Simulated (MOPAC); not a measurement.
**C5H10O (cyclopentanol): PM3**

Aim: the adiabatic ionisation energy of C5H10O (cyclopentanol) at PM3, from 2 runs. 

Program for the calculation: MOPAC 23.2.5.

5 further runs of the same task are left out: 1 that didn't finish, 4 set aside as unsound or not needed.

**The experiment to reproduce.**

From CRC Handbook of Chemistry and Physics, for the gas at 298.15 K: heat of formation -58 kcal/mol.

How close the calculation comes is told below.

### Step 1. The system as given

The species is C5H10O (16 atoms), meant as a singlet with charge 0. As SMILES, `OC1CCCC1`. All atoms were displaced at random from a relaxed shape. The run starts from this shape.

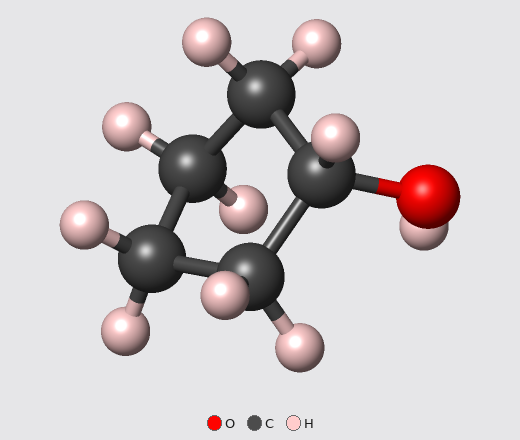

The structure, seen from a chosen angle (oxygen red, carbon dark grey, hydrogen pink).

### Step 2. A geometry optimisation at PM3

job.mop reads:

```
PM3 GNORM=0.05 PRECISE MULLIK CYCLES=300 DISP AUX(PRECISION=9) THREADS=1
C5H10O charge 0
OC1CCCC1
O      0.452160 +1     2.009837 +1     0.767833 +1
C      0.335977 +1     0.624050 +1     0.938019 +1
C      1.258658 +1    -0.161296 +1     0.009802 +1
C      0.381109 +1    -1.073975 +1    -0.831434 +1
C     -1.011487 +1    -0.389476 +1    -0.759596 +1
C     -1.069867 +1     0.114021 +1     0.680498 +1
H      0.197870 +1     2.222565 +1    -0.114499 +1
H      0.617357 +1     0.485455 +1     2.000503 +1
H      1.792806 +1     0.567763 +1    -0.645292 +1
H      2.010110 +1    -0.725157 +1     0.548111 +1
H      0.726250 +1    -1.191447 +1    -1.839092 +1
H      0.296184 +1    -2.046661 +1    -0.361355 +1
H     -1.014888 +1     0.452065 +1    -1.493357 +1
H     -1.817775 +1    -1.050800 +1    -1.016439 +1
H     -1.321144 +1    -0.713599 +1     1.317320 +1
H     -1.820937 +1     0.887996 +1     0.798971 +1
```

Started as:

```sh
$ mopac job.mop
```

job.out:

```text
MOPAC v23.2.5
PM3 CALCULATION RESULTS
[...]
 *  GNORM      - EXIT WHEN GRADIENT NORM DROPS BELOW 0.050
[...]
           Empirical Formula: C5 H10 O  =    16 atoms
      MOLECULAR POINT GROUP   :   C1
[...]
 CYCLE:     1 TIME:   0.008 TIME LEFT:  2.00D  GRAD.:    88.452 HEAT: -62.37616
[...]
 CYCLE:    47 TIME:   0.004 TIME LEFT:  2.00D  GRAD.:     0.045 HEAT: -66.83908
[...]
     SCF FIELD WAS ACHIEVED
[...]
                              SUM =        -66.83908 KCAL/MOL = FINAL HEAT OF FORMATION
          TOTAL ENERGY            =      -1041.35217 EV
          ELECTRONIC ENERGY       =      -4411.96106 EV
          CORE-CORE REPULSION     =       3370.60889 EV
          COSMO AREA              =        128.85 SQUARE ANGSTROMS
          COSMO VOLUME            =        120.54 CUBIC ANGSTROMS
          GRADIENT NORM           =          0.04452          =       0.01113 PER ATOM
          IONIZATION POTENTIAL    =         11.090261 EV
          HOMO LUMO ENERGIES (EV) =        -11.090  3.289
          NO. OF FILLED LEVELS    =         18
          MOLECULAR WEIGHT        =         86.1334         POINT GROUP:  C1
[...]
              NET ATOMIC CHARGES AND DIPOLE CONTRIBUTIONS
  ATOM NO.   TYPE          CHARGE      No. of ELECS.   s-Pop       p-Pop
    1          O          -0.308378        6.3084     1.81262     4.49576
    2          C           0.081651        3.9183     1.17701     2.74134
    3          C          -0.137770        4.1378     1.17501     2.96276
    4          C          -0.096382        4.0964     1.16254     2.93384
    5          C          -0.097199        4.0972     1.16218     2.93502
    6          C          -0.139824        4.1398     1.17408     2.96574
    7          H           0.183889        0.8161     0.81611
    8          H           0.071011        0.9290     0.92899
    9          H           0.061478        0.9385     0.93852
   10          H           0.057689        0.9423     0.94231
   11          H           0.050944        0.9491     0.94906
   12          H           0.049828        0.9502     0.95017
[...]
 DIPOLE           X         Y         Z       TOTAL
 POINT-CHG.    -0.286    -0.819    -0.484     0.993
 HYBRID        -0.187    -0.194    -0.613     0.669
 SUM           -0.473    -1.012    -1.096     1.566
[...]
 * JOB ENDED NORMALLY *
[...]
```

Run time: 0.24 s. Hardware: 1 thread of Arm Neoverse N1, shared host.

Steps, from the record of the run:

```tsv
step	energy from the first frame kept (eV)	largest force (eV/Å)
0	0.0000	1.8079
2	-0.0346	2.0243
4	-0.1208	0.9200
6	-0.1412	0.4509
8	-0.1452	0.4331
10	-0.1516	0.2600
12	-0.1574	0.1163
14	-0.1634	0.2150
16	-0.1708	0.2294
18	-0.1820	0.1340
20	-0.1872	0.1586
22	-0.1900	0.0740
24	-0.1912	0.0537
26	-0.1920	0.0404
28	-0.1924	0.0325
30	-0.1928	0.0265
32	-0.1930	0.0241
34	-0.1933	0.0177
36	-0.1934	0.0094
38	-0.1935	0.0084
40	-0.1935	0.0052
42	-0.1935	0.0025
44	-0.1935	0.0013
46	-0.1935	0.0008
```

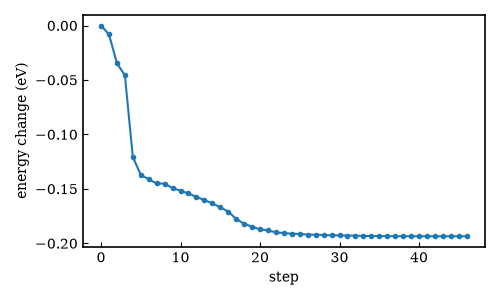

Energy along the run.

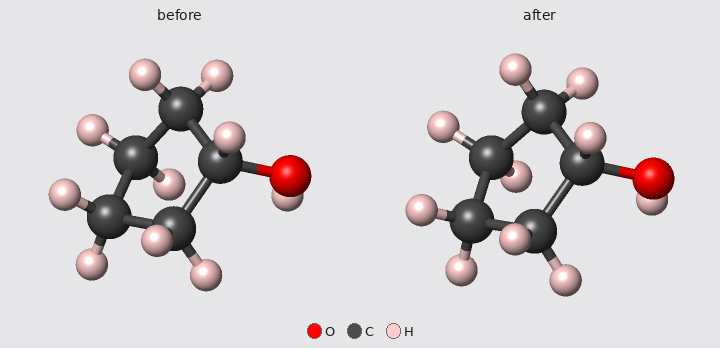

Before and after, at one scale.

After the run. Bond lengths: O1–C2 1.407 Å, C2–C3 1.544 Å, C3–C4 1.526 Å, C4–C5 1.524 Å, C2–C6 1.541 Å, C5–C6 1.522 Å, O1–H7 0.950 Å, C2–H8 1.112 Å, C3–H9 1.107 Å, C3–H10 1.105 Å, C4–H11 1.105 Å, C4–H12 1.106 Å, C5–H13 1.107 Å, C5–H14 1.105 Å, C6–H15 1.106 Å, C6–H16 1.106 Å. Some angles: O1–C2–C3 112.9°, O1–C2–C6 112.9°, C3–C2–C6 106.3°, C2–C3–C4 107.4°, C3–C4–C5 106.8°, C4–C5–C6 106.1°, C2–C6–C5 106.4°, O1–C2–H8 101.1°, C3–C2–H8 112.0°, C6–C2–H8 111.8°.

### Step 3. The doublet cation: a geometry optimisation at PM3

mol.mop reads:

```
PM3 GNORM=0.05 CYCLES=300 UHF DOUBLET CHARGE=1 DISP THREADS=1 AUX(PRECISION=6)
C5H10O

O      0.506244 +1     2.027545 +1     0.832408 +1
C      0.337799 +1     0.636146 +1     0.951138 +1
C      1.268726 +1    -0.164141 +1     0.014298 +1
C      0.384465 +1    -1.024289 +1    -0.883200 +1
C     -1.038466 +1    -0.498264 +1    -0.734191 +1
C     -1.097585 +1     0.175177 +1     0.629748 +1
H      0.283489 +1     2.266356 +1    -0.059254 +1
H      0.592088 +1     0.480459 +1     2.022044 +1
H      1.913315 +1     0.507991 +1    -0.585070 +1
H      1.966377 +1    -0.789199 +1     0.600496 +1
H      0.719965 +1    -0.998088 +1    -1.935659 +1
H      0.439450 +1    -2.087387 +1    -0.581745 +1
H     -1.273729 +1     0.226134 +1    -1.537189 +1
H     -1.788667 +1    -1.303330 +1    -0.830478 +1
H     -1.444735 +1    -0.535929 +1     1.402095 +1
H     -1.821017 +1     1.011594 +1     0.647736 +1
```

Started as:

```sh
$ mopac mol.mop
```

mol.out:

```text
MOPAC v23.2.5
PM3 CALCULATION RESULTS
[...]
 *  GNORM      - EXIT WHEN GRADIENT NORM DROPS BELOW 0.050
[...]
           Empirical Formula: C5 H10 O  =    16 atoms
      MOLECULAR POINT GROUP   :   C1
[...]
 CYCLE:     1 TIME:   0.016 TIME LEFT:  2.00D  GRAD.:    78.631 HEAT:  179.0405
[...]
 CYCLE:    84 TIME:   0.008 TIME LEFT:  2.00D  GRAD.:     0.039 HEAT:  160.4419
[...]
     SCF FIELD WAS ACHIEVED
[...]
                              SUM =        160.44192 KCAL/MOL = FINAL HEAT OF FORMATION
          TOTAL ENERGY            =      -1031.49633 EV
          ELECTRONIC ENERGY       =      -4333.11766 EV
          CORE-CORE REPULSION     =       3301.62133 EV
          COSMO AREA              =        130.97 SQUARE ANGSTROMS
          COSMO VOLUME            =        124.13 CUBIC ANGSTROMS
          GRADIENT NORM           =          0.03906          =       0.00976 PER ATOM
          IONIZATION POTENTIAL    =         14.851810 EV
          ALPHA SOMO LUMO (EV)    =        -14.852 -6.695
          BETA  SOMO LUMO (EV)    =        -16.493 -6.965
          NO. OF ALPHA ELECTRONS  =         18
          NO. OF BETA  ELECTRONS  =         17
          MOLECULAR WEIGHT        =         86.1334         POINT GROUP:  C1
[...]
              NET ATOMIC CHARGES AND DIPOLE CONTRIBUTIONS
  ATOM NO.   TYPE          CHARGE      No. of ELECS.   s-Pop       p-Pop
    1          O          -0.094179        6.0942     1.76640     4.32778
    2          C           0.337837        3.6622     1.24509     2.41707
    3          C          -0.088631        4.0886     1.25003     2.83860
    4          C          -0.131839        4.1318     1.15639     2.97545
    5          C          -0.074193        4.0742     1.16286     2.91134
    6          C          -0.193875        4.1939     1.17552     3.01836
    7          H           0.262913        0.7371     0.73709
    8          H           0.155903        0.8441     0.84410
    9          H           0.091446        0.9086     0.90855
   10          H           0.103530        0.8965     0.89647
   11          H           0.121842        0.8782     0.87816
   12          H           0.094995        0.9050     0.90501
[...]
 DIPOLE           X         Y         Z       TOTAL
 POINT-CHG.    -0.173     1.344     1.583     2.084
 HYBRID        -0.167     0.130    -0.416     0.466
 SUM           -0.340     1.474     1.168     1.911
[...]
                    (S**2)  =    0.764337
[...]
 * JOB ENDED NORMALLY *
[...]
```

Wall time 0.55 s (1 thread of Arm Neoverse N1, shared host).

Steps, from the record of the run:

```tsv
step	energy from the first frame kept (eV)	largest force (eV/Å)
0	0.0000	2.1147
4	-0.1597	0.2434
8	-0.1827	0.9623
12	-0.5323	1.1461
16	-0.6630	0.5477
20	-0.7002	0.4256
24	-0.7269	0.2411
28	-0.7622	0.1840
32	-0.7849	0.1330
36	-0.7940	0.0982
40	-0.8004	0.0824
44	-0.8025	0.0302
48	-0.8032	0.0301
52	-0.8037	0.0236
56	-0.8043	0.0167
60	-0.8057	0.0400
64	-0.8063	0.0135
68	-0.8065	0.0104
72	-0.8065	0.0048
76	-0.8065	0.0047
80	-0.8065	0.0027
83	-0.8065	0.0011
```

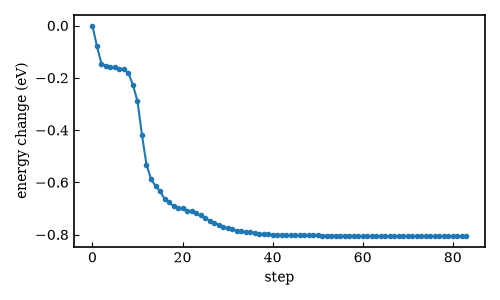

Energy along the run.

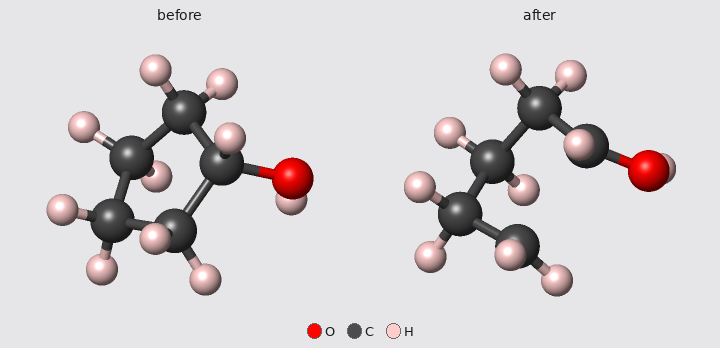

Before and after, at one scale.

After the run. Bond lengths: O1–C2 1.289 Å, C3–C4 1.469 Å, C4–C5 1.523 Å, C2–C6 1.491 Å, C5–C6 1.529 Å, O1–H7 0.959 Å, C2–H8 1.105 Å, C3–H9 1.090 Å, C3–H10 1.089 Å, C4–H11 1.112 Å, C4–H12 1.109 Å, C5–H13 1.109 Å, C5–H14 1.108 Å, C6–H15 1.111 Å, C6–H16 1.112 Å. Some angles: O1–C2–C6 123.6°, C3–C4–C5 109.3°, C4–C5–C6 109.4°, C2–C6–C5 110.4°, O1–C2–H8 110.7°, C6–C2–H8 124.1°, C2–O1–H7 114.5°, C3–C4–H11 109.1°, C3–C4–H12 111.8°, C5–C4–H11 110.5°. A long bond or contact: C2–C3 2.284 Å.

### Step 4. Summary of results

At PM3:

```
                                                               quantity           value
                                    run 1, PM3: total energy at the end    -38.26899 Eh
                                              run 1, PM3: dipole moment          1.57 D
                                                run 1, PM3: HOMO energy       -11.09 eV
                                                run 1, PM3: LUMO energy         3.29 eV
                                              run 1, PM3: HOMO–LUMO gap        14.38 eV
                                          run 1, PM3: heat of formation  -66.8 kcal/mol
                                doublet cation: total energy at the end    -37.90679 Eh
                             doublet cation: HOMO energy (over α and β)       -14.85 eV
                             doublet cation: LUMO energy (over α and β)        -6.96 eV
                                      doublet cation: heat of formation  160.4 kcal/mol
                                                   doublet cation: ⟨S²⟩           0.764
adiabatic ionisation energy (to the doublet cation, no zero-point term)        9.856 eV
```

The adiabatic ionisation energy (to the doublet cation, no zero-point term) is 9.86 eV (227 kcal/mol). The second species lost a bond as it relaxed, so this leads to another structure. The optimisation (run 1, PM3) took 46 steps and changed the energy by -0.194 eV. Mulliken charges (run 1, PM3) run from -0.32 on O1 to +0.21 on H7. The measured heat of formation at 298 K is -58.0 kcal/mol (CRC Handbook of Chemistry and Physics); the method is off by -8.9 kcal/mol. The optimisation (doublet cation) took 83 steps and changed the energy by -0.807 eV. Bonds broke or formed on the way.
